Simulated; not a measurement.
# Electron bands of ScF₃, by shell

ScF₃ in the cubic space group Pm3̄m, with a = 3.972 Å. Calculated with the LDA functional (a plane-wave cutoff of 420 eV and 8 × 8 × 8 k-points). The size of the dots shows how much of each state lies on each shell, as shares of the weight projected on atoms.

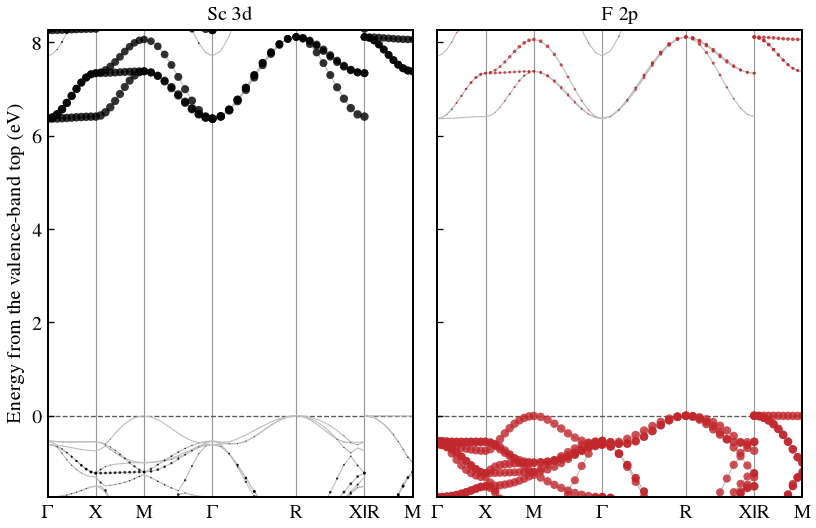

At the valence-band top, at R, nearly all of the weight lies on F 2p. At the conduction-band bottom, at Γ, nearly all of the weight lies on Sc 3d. On the lines shown, the highest filled state is at R, the lowest empty one at Γ. The gap between them is 6.37 eV and indirect; the smallest vertical gap is 6.91 eV, at Γ. Another maximum, at M, lies only 5 meV lower. Gaps from LDA tend to fall short of measured ones, often by a third or more.

The run (SCF and bands, LDA, ScF3, 4 atoms, k-mesh 8×8×8, cutoff 420 eV) took 2.7 s on 4 threads of Arm Neoverse V1, shared host.
